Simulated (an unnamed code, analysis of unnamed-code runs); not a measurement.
# H_i (bond centre, by N) in GaN (F-43m), charge 0, part 2 of 2

Aim: the structure, spin and electronic states of H_i (bond centre, by N) in GaN (F-43m) with charge 0. The model is a cell of 54 host atoms with 1 H put in.

unnamed code; plane-wave PAW DFT, PBE; relaxation and single points of a defect supercell.

So far: Starting point; Relaxing the atoms, PBE.

### 3. Levels and charges at this geometry

Level of this step: plane-wave PAW DFT, PBE; single point of a neutral defect supercell on the structure relaxed with PBE; PAW set soft_1 (unnamed code).

Defect states can disperse in a cell of this size, so the energy is taken again at a 2×2×2 shifted mesh, on the relaxed structure. This run also reports how far each state near the gap is spread, and the spin density at the nuclei.

The sampling is now a 2×2×2 shifted mesh.

Input file q0_M1.point/input.yaml:

```yaml
crystal:
  checkpoint: "../q0_M1.relax_smeared.run"
  host: checkpoint
basis:
  ecutwfc: 420
  xc_grid: 2
hamiltonian:
  xc: pbe
  pseudopotentials: { kind: paw, paw: { folder: soft_1 } }
kpoints:
  mp_grid: { grid: [2, 2, 2], shift: [0.5, 0.5, 0.5] }
magnetization:
  spin_polarized: true
  initial_magnetization: 1
  spin_locking: { lock_magnetization: hard }
scf:
  occupations: { method: fermi_dirac, width: 0.01 }
  max_iter: 80
output:
  forces: true
  eigenvalues: true
  charged_corrections:
    epsilon: 6.0
    static_epsilon: 10.56
    defect_position: [0.375, 0.541667, 0.375]
  eigenstates: { localisation: true }
  populations: true
  efg: {}
  band_densities: [{ bands: [v1, v1] }, { bands: [c1, c1] }]
  write_density: true
  write_potential: true
  volumetric_format: npy
  elf: true
checkpoint:
  read: "../q0_M1.relax_smeared.run"
  write: "../q0_M1.point.run"
  compress: false
  write_wavefunctions: false
  write_every: 100000
```

Started as:

```bash
$ dft run input.yaml --threads 4 --pin off --max-ram 7536MiB --backend cpu --events-out ev --progress --plain --runs-dir out
```

Numbers of over 12 decimals in the logs are rounded to 6 here.

Log:

```text
[...]
crystal.checkpoint: the structure is that of <dir>, a `relax` run, at its step 15: its result, under pbe at a charge of 0 e; 55 atoms read, 0 with a starting moment; crystal.structure_sha256 for this input is
[...]
Crystal: 55 atoms, lattice volume = 635.339 Å³
Basis set: ecut = 420 eV, 12387 PW (Γ), exchange–correlation on 144×144×144 points (8 copies of the dense FFT grid, shifted against one another)
Bands: 299, of which v1, the nominal top of the filled ones, is band 244 counted from 1 (243 counted from 0)
Symmetry: 1 space group operations
[...]
k-points: 4 of 8 (time reversal used)
[...]
Stability of the state it starts from, as read at its close in the collinear treatment: not read negative (Ritz values of 1 − χ₀K, real part plus size of imaginary part, from 1.1 to 1.3, by its mixing steps under no symmetry); [...]
Starting moments: Σ|m| = 1 μB on 55 of 55 sites; this step starts from the density that it was given
[...]
iter 1 solved again at ethr=1.42e-4 eV; its pass at ethr=3.10e-3 eV (dr2=6.91e-1 eV) is discarded
[...]
SCF iter   9: F=-112546.668768 eV  HF=-112546.668768 eV  |F-HF|=5.01e-9  |Δ(HF+E_count)|=   1.08e-7  Δρ=1.18e-6 (↑1.17e-6 ↓1.18e-6)  dr2=3.06e-8  dr2_m=3.54e-10  M=1.000 μB ∫|m|=1.048 μB  ethr=2.05e-11  ⟨swp⟩=9.4  Hψ=14995  notcnv=0
SCF 1 converged in 9 iterations: F = -112546.668768 eV  dr2 = 3.06e-8
[...]
SCF converged after 9 iterations
[...]
Magnetization: 1.0000 μB (244.0000 up, 243.0000 down)
Absolute magnetization: 1.0113 μB (∫|ρ↑−ρ↓|, with the PAW one-centre terms)
[...]
Per-site moments (μB) at R_I (Å): [(0.00232311, 0.811570), (0.019894, 0.811050), (0.00247476, 0.792087), [... 52 left out ...]
Free energy (F): -112546.668768 eV
[...]
Internal energy: -112546.668768 eV  (E = F + TS)
E sigma→0 (E₀):  -112546.668768 eV
Entropy (-TS):   -0.000001 eV (-0.000 meV/atom)
Fermi energy:    11.900212 (↑ 12.471712, ↓ 10.314815) eV
[...]
--- Forces (eV/Å), atoms counted from 1 ---
  atom   1  Ga     0.00599341     0.02892934     0.01021743
  atom   2  N      0.02024386    -0.08102157    -0.00158461
  [... 9 atoms left out ...]
  atom  12  N      0.00433905     0.03194723    -0.04880237
  [... 3 atoms left out ...]
  atom  16  N      0.10207281    -0.10728298    -0.26609422
  [... 10 atoms left out ...]
  atom  27  Ga     0.03601895    -0.01900492     0.02978118
  atom  28  N      0.01636797     0.25479369    -0.24752722
  atom  29  Ga    -0.02750305    -0.08497968     0.08428194
  [... 2 atoms left out ...]
  atom  32  N     -0.29238431    -0.14678461     0.15116013
  atom  33  Ga    -0.04108283     0.01907835    -0.03776147
  atom  34  N      0.09644205     0.28075693     0.10775055
  [... 10 atoms left out ...]
  atom  45  Ga     0.03508848    -0.03088590     0.00942720
  [... 9 atoms left out ...]
  atom  55  H      0.17895186    -0.23511208     0.23144882
  max |Σ_I F_I| component: 7.48e-6 eV/Å
--- PAW observables at the nuclei: V_zz in 10²¹ V/m², potentials from the cell's mean, atoms counted from 1 ---
  [... 22 lines on atoms farther from the defect left out ...]
  atom  12  N  V_zz =    +0.233441   η = 0.5962   by run symmetry: allowed
            electrostatic potential = -517.584101 V   contact ρ = 1416.386893 e/Å³   contact ρ_s (e/Å³): all electrons +0.487565, valence +0.495212
  [... 6 lines on atoms farther from the defect left out ...]
  atom  16  N  V_zz =    +1.331548   η = 0.1309   by run symmetry: allowed
[...]
atom  27  Ga V_zz =    +3.825131   η = 0.6247   by run symmetry: allowed
[...]
atom  28  N  V_zz =    +4.016089   η = 0.1223   by run symmetry: allowed
[...]
atom  29  Ga V_zz =    +3.671962   η = 0.0371   by run symmetry: allowed
[...]
atom  32  N  V_zz =    +1.080683   η = 0.7714   by run symmetry: allowed
[...]
atom  33  Ga V_zz =   +24.228740   η = 0.0936   by run symmetry: allowed
[...]
atom  34  N  V_zz =    +1.332508   η = 0.2707   by run symmetry: allowed
[...]
atom  45  Ga V_zz =    +3.779014   η = 0.6356   by run symmetry: allowed
[...]
atom  55  H  V_zz =    +4.094001   η = 0.0174   by run symmetry: allowed
[...]
--- Band table (eV; the first three rows and the last of 8) ---
[...]
[... further k-points left out ...]
--- Löwdin populations: 55 sites ---
  site symbol       q [e]    m [muB]
     0     Ga     12.2326     0.0120
     1      N      5.7523     0.0246
  [... 9 atoms left out ...]
    11      N      5.7527     0.0201
  [... 3 atoms left out ...]
    15      N      5.7524     0.0387
  [... 10 atoms left out ...]
    26     Ga     12.2178     0.0124
    27      N      5.7052     0.0217
    28     Ga     12.2208     0.0127
  [... 2 atoms left out ...]
    31      N      5.7507     0.0412
    32     Ga     12.2359     0.0451
    33      N      5.7523     0.0378
  [... 10 atoms left out ...]
    44     Ga     12.2181     0.0118
  [... 9 atoms left out ...]
    54      H      0.7671     0.0049
  spilling = 0.001484 (of n_electrons = 487.000000)
--- Band densities, each state counted as filled ---
  window                                       electrons  max residual (eV)  cut levels
  bands: [v1, v1]                    1.000000 + 1.000000             1.8e-4           0
  bands: [c1, c1]                    1.000000 + 1.000000             2.1e-4           0
```

Wall time 3.1 min (4 threads of Arm Neoverse V1, shared host); peak memory 4 GiB.

Under PBE at a 2×2×2 shifted mesh the largest force component on this structure is 0.29 eV/Å, so it isn't at rest in these settings.

From eigenstates.tsv, first k-point; energies on the run's zero. The participation number counts the atoms that a state is spread over, of 55; bands count from 0.

```
spin  band  energy (eV)  occupation  participation  largest share on  share
down   237        8.517        1.00           33.3               N36   0.05
down   238        8.548        1.00           32.6               N26   0.05
down   239        8.730        1.00           35.5                N2   0.04
down   240        8.749        1.00           36.2                N2   0.04
down   241        9.156        1.00           31.7               N48   0.05
down   242        9.180        1.00           33.9               N20   0.04
down   243       11.449        0.00           53.0               N32   0.03
down   244       12.719        0.00           12.8              Ga33   0.21
down   245       13.016        0.00           38.4              Ga33   0.08
down   246       13.301        0.00           49.0              Ga33   0.03
down   247       13.443        0.00           50.3               Ga7   0.03
  up   238        8.519        1.00           32.6               N52   0.05
  up   239        8.702        1.00           35.4                N2   0.04
  up   240        8.721        1.00           36.2                N2   0.04
  up   241        9.129        1.00           31.6               N48   0.05
  up   242        9.151        1.00           33.8                N6   0.04
  up   243       11.391        1.00           52.7               N32   0.03
  up   244       12.603        0.00           12.4              Ga33   0.21
  up   245       12.940        0.00           35.6              Ga33   0.09
  up   246       13.241        0.00           49.7              Ga41   0.03
  up   247       13.386        0.00           50.3               Ga7   0.03
  up   248       13.436        0.00           49.1                N6   0.03
```

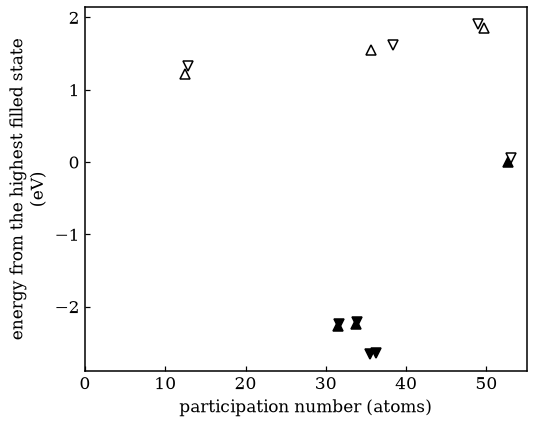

States next to the filling edge at the first k-point: energy against spread. Filled marks are occupied, open marks empty; triangles up and down are the spins.

Valence electrons by atom (Löwdin), nearest atoms first, with the excess over far atoms of the same element, which can also hold differences between inequivalent host sites (the log counts sites from 0):

```
atom  distance from the centre (Å)  electrons  excess
 H55                          0.51      0.767       -
 N28                          1.27      5.705  -0.048
Ga33                          1.49     12.236   0.002
 N32                          2.48      5.751  -0.002
Ga29                          2.50     12.221  -0.013
 N16                          2.53      5.752  -0.001
 N34                          2.53      5.752  -0.001
Ga27                          2.60     12.218  -0.016
```

The atoms' spheres hold 0.56 of the 1 μB, none over 0.04 μB.

Isotropic hyperfine couplings from the contact spin densities (Fermi contact term with core polarisation, no dipolar part), the largest:

```
atom  isotope  distance from the centre (Å)  contact spin density (e/Å³)  A (MHz)
Ga33     69Ga                          1.49                         2.65    421.7
Ga31     69Ga                          3.35                        0.894    142.6
Ga19     69Ga                          4.13                        0.874    139.3
Ga15     69Ga                          3.37                        0.872    139.0
Ga51     69Ga                          3.37                        0.831    132.5
Ga25     69Ga                          5.17                        0.827    131.9
Ga35     69Ga                          3.39                        0.827    131.9
Ga49     69Ga                          3.35                        0.812    129.4
Ga21     69Ga                          4.12                        0.802    127.8
 Ga9     69Ga                          5.18                        0.789    125.8
```

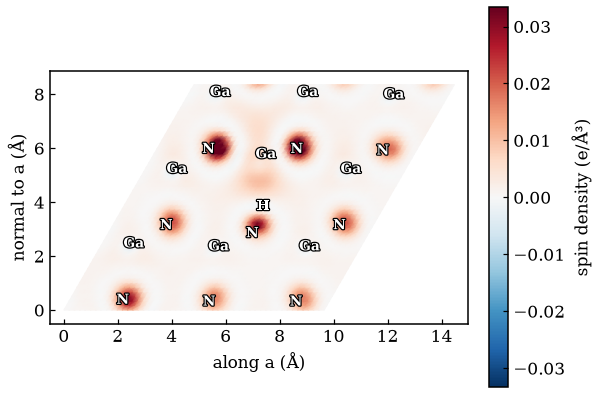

Spin density in the ab plane at fractional z = 0.375, through the centre, with atoms of Ga and N and H within 0.45 Å of it.

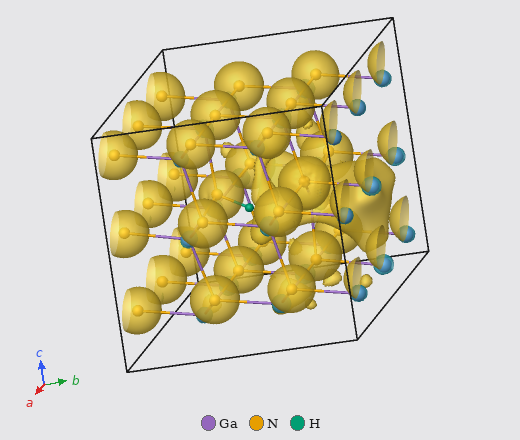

Surfaces of spin density = ±0.0033 e/Å³, which hold about 50 % of the integral of its size. The two colours are the two signs.

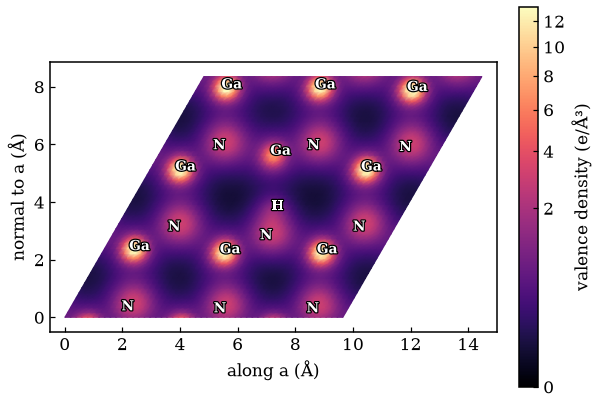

Valence density in the ab plane at fractional z = 0.375, through the centre, with atoms of Ga and N and H within 0.45 Å of it. It is the smooth field of the valence electrons, not physical close to the nuclei. The colour scale is stretched toward low values.

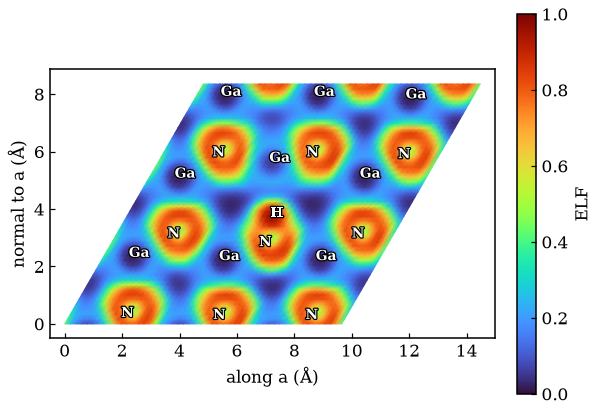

ELF in the ab plane at fractional z = 0.375, through the centre, with atoms of Ga and N and H within 0.45 Å of it. It is the smooth field of the valence electrons, not physical close to the nuclei.

From the caveats of place-levels on the PBE run of this state at a 2×2×2 shifted mesh, each cut to its opening words:

- charge 0 (1 μB): a band-filling correction moves a carrier to the host's band edge, which changes its energy by -1.088 eV
- charge 0 (1 μB): its displacements don't fall off away from the defect: farther atoms stand 0.014 Å off the host's places
- charge 0 (1 μB): its moments are held at its close (magnetization.spin_locking), by a field of 0.451 eV a Bohr magneton, and its energy and levels are of the state that this [...]

### 4. Outcome

```yaml
charge: 0
total_moment: 1.00 μB, locked in the input
energy_gained_in_the_first_finished_relaxation_of_this_state_as_set_up: 10.67 eV, from the start as set up
largest_displacement_from_the_places_given_at_the_start: 0.51 Å
neighbours_of_h55: N 1.01, Ga 1.86, Ga 2.27, Ga 2.27, N 2.45, Ga 2.65 Å
states_at_the_filling_edge: highest filled above lowest empty
```

What this shows: At charge 0 the cell relaxes by 10.67 eV from its start (a figure that depends in part on that start) in its first finished relaxation; after the last one (PBE) atoms stand up to 0.51 Å from the places given at the start. place-levels (PBE) holds charge 0 at 1 μB, and puts (+1/0) at 1.55 eV (with band filling) above the valence top, with a gap of 1.54 eV. The energy fell by 10.669 eV from the randomly displaced start; against the sites as typed, Ga33 ends farthest off, by 0.51 Å, once the mean shift is taken out. Under PBE at a 2×2×2 shifted mesh, the highest filled level lies above the lowest empty one, over k-points or spin channels, under a smearing of 0.01 eV. Under PBE at a 2×2×2 shifted mesh, the place-levels run that reads this state adds a band-filling term of -1.09 eV, which it does where it finds carriers beyond a band edge of the host. Under PBE the spin or a carrier reads as spread out; as far as it is, those hyperfine couplings shrink as the cell grows and aren't those of a centre alone. Limits: PBE makes the gap too small and tends to spread out bound carriers; force components of up to 0.29 eV/Å remain in a run at the final settings.

[Logs are printed without paths, hosts, clocks, repeated set-up lines and the standing remarks that a program may print on its own settings, such as how far it seeks lower states.]

[Hosts, paths, dates, database ids (printed as entryN), source tags and the programs' standing remarks are cut or masked in the printed files.]

[A defect's name tells the site on which it was built; relaxed atoms can leave that site.]

[For some hosts the program warned that the k-mesh of the response run may be too coarse for force constants and the static dielectric constant; such warnings are not shown here.]
